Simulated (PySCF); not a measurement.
**HCN (hydrogen cyanide) at BCCD(T)/STO-6G**

Aim: the energy change on altering one bond length of HCN (hydrogen cyanide) at BCCD(T)/STO-6G, from 2 runs. 

The results are computed with PySCF 2.14.0.

20 further runs of the same task are left out: 10 that didn't finish, 10 set aside as unsound or not needed.

**What is known from experiment.**

In solid argon at 5 K, infrared absorption places the bend of HCN at 720.9 ± 0.2 cm⁻¹, the C–N stretch of the isolated molecule at 2093.1 cm⁻¹ and the C–H stretch at 3305.5 ± 0.2 cm⁻¹ [3]. Gaseous HCN formed by 193 nm photolysis of methyl cyanoformate emits near 700 cm⁻¹ (bend), 1410 cm⁻¹ (bend overtone) and 3310 cm⁻¹ (C–H stretch), bands that emerge only after spectral reconstruction [1]. The two C–H positions agree within the 12 cm⁻¹ resolution of the emission spectra. The difference in the bend is no measure of the matrix shift, as the emission band lies at the edge of the detected range and the gas-phase fundamental is roughly 710 cm⁻¹. A harmonic calculation should place the C–H stretch roughly 130 cm⁻¹ above the observed fundamental. In circumstellar gas around V4334 Sgr, low-resolution absorption features at 14.03 and 14.14 µm are assigned to the 2ν₂–ν₂ hot band of H¹²CN and the Q branch of H¹³CN [2].

For HCN in a large excess of solid NH₃, isothermal infrared kinetics between 60 and 105 K give an Arrhenius activation energy of 2.7 ± 0.4 kJ/mol for the formation of NH₄⁺CN⁻, with a prefactor of only 0.016 s⁻¹ [4]. So small a prefactor suggests an effective energy for the ice, not the barrier of an elementary gas-phase step.

Sources

[1] "Predissociation of methyl cyanoformate: The HCN and HNC channels" (2016, arXiv:1606.06230)
[2] "The infrared view of dust and molecules around V4334 Sgr (Sakurai's Object): a 20-year retrospective" (2020, arXiv:2002.00907)
[3] "Cyanides, Isocyanides, and Hydrides of Zn, Cd and Hg from Metal Atom and HCN Reactions: Matrix Infrared Spectra and Electronic Structure Calculations" (2021, doi:10.1002/cphc.202100011)
[4] "The thermal reactivity of HCN and NH3 in interstellar ice analogues" (2012, arXiv:1210.7066)

The runs below aren't set against these values.

**1. The molecule**

The species is HCN (3 atoms), meant as a singlet with charge 0. SMILES: `C#N`. Geometry: relaxed at PBE0-D4/def2-TZVP.

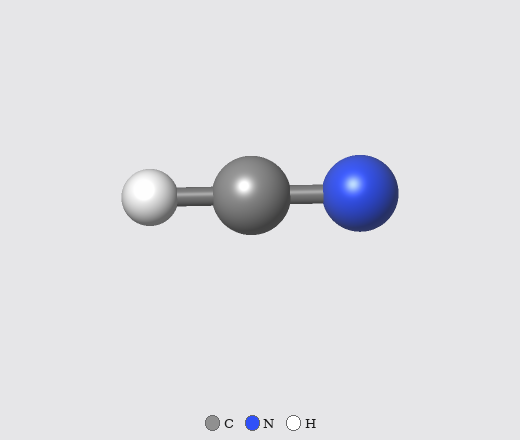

Viewed from a chosen angle; carbon grey, nitrogen blue, hydrogen white.

**2. The energy at BCCD(T)/STO-6G**

File input.py:

```python
# C#N
from pyscf import gto, cc
from pyscf.cc.bccd import bccd_kernel_

molecule = gto.M(
    atom='C -0.005600 -0.024400 -0.005600; N 0.252000 1.061000 0.255200; H -0.246400 -1.036600 -0.249500',
    basis='sto-6g',
    verbose=3,
    spin=0,
    max_memory=1860,
)

calc0 = molecule.RHF()
calc0.conv_tol = 1e-10
calc0.kernel()
if not calc0.converged:
    calc0 = calc0.newton().run(calc0.mo_coeff, calc0.mo_occ)

mycc = cc.CCSD(calc0, frozen=2).run()
mycc = bccd_kernel_(mycc, diis=True)
e_t = mycc.ccsd_t()
energy = mycc.e_tot + e_t
print('E = %.10f Eh' % energy)
```

The run is started by

```bash
OMP_NUM_THREADS=1 python input.py
```

The program printed:

```text
converged SCF energy = -92.5733329373296
E(CCSD) = -92.73511663018479  E_corr = -0.1617836928552055
BCCD loop starts.

******** <class 'pyscf.cc.ccsd.CCSD'> ********
CC2 = 0
CCSD nocc = 5, nmo = 9
frozen orbitals 2
max_cycle = 50
direct = 0
conv_tol = 1e-07
conv_tol_normt = 1e-05
diis_space = 6
diis_start_cycle = 0
diis_start_energy_diff = 1e+09
Init E_corr(CCSD) = -0.161649641754388
cycle = 1  E_corr(CCSD) = -0.162690879930425  dE = -0.00104123818  norm(t1,t2) = 0.0178913
cycle = 2  E_corr(CCSD) = -0.162240789101208  dE = 0.000450090829  norm(t1,t2) = 0.00313108
cycle = 3  E_corr(CCSD) = -0.162302665674867  dE = -6.18765737e-05  norm(t1,t2) = 0.00152059
cycle = 4  E_corr(CCSD) = -0.162275361249849  dE = 2.7304425e-05  norm(t1,t2) = 0.000666761
cycle = 5  E_corr(CCSD) = -0.162276240324854  dE = -8.79075004e-07  norm(t1,t2) = 0.000116328
cycle = 6  E_corr(CCSD) = -0.162277085211586  dE = -8.44886733e-07  norm(t1,t2) = 2.72719e-05
cycle = 7  E_corr(CCSD) = -0.162277586069526  dE = -5.00857939e-07  norm(t1,t2) = 5.31034e-06
cycle = 8  E_corr(CCSD) = -0.162277853165988  dE = -2.67096462e-07  norm(t1,t2) = 1.46057e-06
cycle = 9  E_corr(CCSD) = -0.162277952608244  dE = -9.94422555e-08  norm(t1,t2) = 4.9082e-07
CCSD converged
E(CCSD) = -92.73501041617668  E_corr = -0.1622779526082435
BCC iter:    0  E:     -92.735010416177  dE:    1.062e-04  |t1|:    3.264e-03

******** <class 'pyscf.cc.ccsd.CCSD'> ********
CC2 = 0
CCSD nocc = 5, nmo = 9
frozen orbitals 2
max_cycle = 50
direct = 0
conv_tol = 1e-07
conv_tol_normt = 1e-05
diis_space = 6
diis_start_cycle = 0
diis_start_energy_diff = 1e+09
Init E_corr(CCSD) = -0.16220499173076
cycle = 1  E_corr(CCSD) = -0.162102035314056  dE = 0.000102956417  norm(t1,t2) = 0.0042529
cycle = 2  E_corr(CCSD) = -0.162158915111476  dE = -5.68797974e-05  norm(t1,t2) = 0.000534101
cycle = 3  E_corr(CCSD) = -0.162151046643501  dE = 7.86846797e-06  norm(t1,t2) = 0.00010719
cycle = 4  E_corr(CCSD) = -0.162153285150109  dE = -2.23850661e-06  norm(t1,t2) = 1.94365e-05
cycle = 5  E_corr(CCSD) = -0.162153345615697  dE = -6.04655883e-08  norm(t1,t2) = 4.74523e-06
CCSD converged
E(CCSD) = -92.7350246845764  E_corr = -0.1621533456156975
BCC iter:    1  E:     -92.735024684576  dE:   -1.427e-05  |t1|:    6.303e-04

******** <class 'pyscf.cc.ccsd.CCSD'> ********
CC2 = 0
CCSD nocc = 5, nmo = 9
frozen orbitals 2
max_cycle = 50
direct = 0
conv_tol = 1e-07
conv_tol_normt = 1e-05
diis_space = 6
diis_start_cycle = 0
diis_start_energy_diff = 1e+09
Init E_corr(CCSD) = -0.162158554754754
cycle = 1  E_corr(CCSD) = -0.162176293826127  dE = -1.77390714e-05  norm(t1,t2) = 0.000702032
cycle = 2  E_corr(CCSD) = -0.162166985016972  dE = 9.30880916e-06  norm(t1,t2) = 8.81923e-05
cycle = 3  E_corr(CCSD) = -0.162168475761149  dE = -1.49074418e-06  norm(t1,t2) = 1.61076e-05
cycle = 4  E_corr(CCSD) = -0.162168299570908  dE = 1.76190241e-07  norm(t1,t2) = 2.0327e-06
cycle = 5  E_corr(CCSD) = -0.162168319246767  dE = -1.96758587e-08  norm(t1,t2) = 6.92293e-07
CCSD converged
E(CCSD) = -92.73502231055011  E_corr = -0.1621683192467671
BCC iter:    2  E:     -92.735022310550  dE:    2.374e-06  |t1|:    8.962e-06
CCSD(T) correction = -0.00134274390967352
E = -92.7363650545 Eh
```

Run time: 0.99 s. Hardware: 1 thread of Arm Neoverse V1, shared host; peak memory 0.12 GiB.

**3. The distorted shape at the same level**

File start.xyz:

```xyz
3

C     -0.134390    -0.567058    -0.135990
N      0.252000     1.061000     0.255200
H     -0.375190    -1.579258    -0.379890
```

File run.py:

```python
from pyscf import gto, scf, cc
from pyscf.cc.bccd import bccd_kernel_

mol = gto.M(
    atom='start.xyz',
    verbose=4,
    basis='sto-6g',
    max_memory=1860,
)

mf = scf.RHF(mol)
mf.conv_tol = 1e-10
mf.kernel()
if not mf.converged:
    mf = mf.newton().run(mf.mo_coeff, mf.mo_occ)

mycc = cc.CCSD(mf, frozen=2).run()
mycc = bccd_kernel_(mycc, diis=True)
e_t = mycc.ccsd_t()
e_tot = mycc.e_tot + e_t
print('E(%s) = %.9f' % ('BCCD(T)', e_tot))
```

The run is started by

```bash
OMP_NUM_THREADS=1 python run.py
```

The program printed:

```text
PySCF version 2.14.0

[INPUT] num. atoms = 3
[INPUT] num. electrons = 14
[INPUT] charge = 0
[INPUT] spin (= nelec alpha-beta = 2S) = 0
[INPUT] symmetry False subgroup None
[INPUT] Mole.unit = angstrom
[INPUT] Symbol           X                Y                Z      unit          X                Y                Z       unit  Magmom
[INPUT]  1 C     -0.134390000000  -0.567058000000  -0.135990000000 AA   -0.253960293880  -1.071584316744  -0.256983855680 Bohr   0.0
[INPUT]  2 N      0.252000000000   1.061000000000   0.255200000000 AA    0.476210983390   2.004999418164   0.482258106989 Bohr   0.0
[INPUT]  3 H     -0.375190000000  -1.579258000000  -0.379890000000 AA   -0.709006344676  -2.984365100028  -0.717888057461 Bohr   0.0

nuclear repulsion = 17.2339734980357
number of shells = 7
number of NR pGTOs = 66
number of NR cGTOs = 11
basis = sto-6g
ecp = {}

[... 43 lines left out ...]
converged SCF energy = -92.208802586662
[... 12 lines left out ...]
Init t2, MP2 energy = -92.5888569686488  E_corr(MP2) -0.380054381986766
[... 17 lines left out ...]
CCSD converged
[... 32 lines left out ...]
CCSD converged
[... 30 lines left out ...]
CCSD converged
[... 29 lines left out ...]
CCSD converged
[... 3 lines left out ...]
******** <class 'pyscf.cc.ccsd.CCSD'> ********
CC2 = 0
CCSD nocc = 5, nmo = 9
frozen orbitals 2
max_cycle = 50
direct = 0
conv_tol = 1e-07
conv_tol_normt = 1e-05
diis_space = 6
diis_start_cycle = 0
diis_start_energy_diff = 1e+09
Init E_corr(CCSD) = -0.368571078597112
cycle = 1  E_corr(CCSD) = -0.368579470053797  dE = -8.39145669e-06  norm(t1,t2) = 6.01765e-05
cycle = 2  E_corr(CCSD) = -0.368576557601095  dE = 2.9124527e-06  norm(t1,t2) = 1.45409e-05
cycle = 3  E_corr(CCSD) = -0.368579074667798  dE = -2.5170667e-06  norm(t1,t2) = 8.22732e-06
cycle = 4  E_corr(CCSD) = -0.368578411666179  dE = 6.63001619e-07  norm(t1,t2) = 3.61958e-06
cycle = 5  E_corr(CCSD) = -0.368578438950103  dE = -2.72839246e-08  norm(t1,t2) = 8.64322e-07
CCSD converged
E(CCSD) = -92.55972973981757  E_corr = -0.3685784389501034
BCC iter:    3  E:     -92.559729739818  dE:   -2.766e-06  |t1|:    3.927e-06
CCSD(T) correction = -0.00712446801233875
E(BCCD(T)) = -92.566854208
```

Run time: 1.2 s. Hardware: 1 thread of Arm Neoverse V1, shared host; peak memory 0.1 GiB.

**4. Summary of results**

Level: BCCD(T)/STO-6G, 2 core orbitals frozen.

```
                                                         quantity         value
                                        first shape: total energy  -92.73637 Eh
         first shape: correlation energy (2 core orbitals frozen)    -163.0 mEh
                                      first shape: (T) correction     -1.34 mEh
                                    distorted shape: total energy  -92.56685 Eh
     distorted shape: correlation energy (2 core orbitals frozen)    -358.1 mEh
                                  distorted shape: (T) correction     -7.12 mEh
energy change with the C1–N2 bond stretched from 1.146 to 1.718 Å      4.613 eV
```

What this shows: With the C1–N2 bond stretched from 1.146 to 1.718 Å the energy rises by 4.61 eV (106 kcal/mol). The first shape isn't relaxed at this level, so the change isn't measured from a minimum. A restricted reference can't describe the breaking bond well at this length. The minimal basis adds a large error of its own. The triples (first shape) make up 0.8 % of the correlation energy. The triples (distorted shape) make up 2.0 % of the correlation energy.
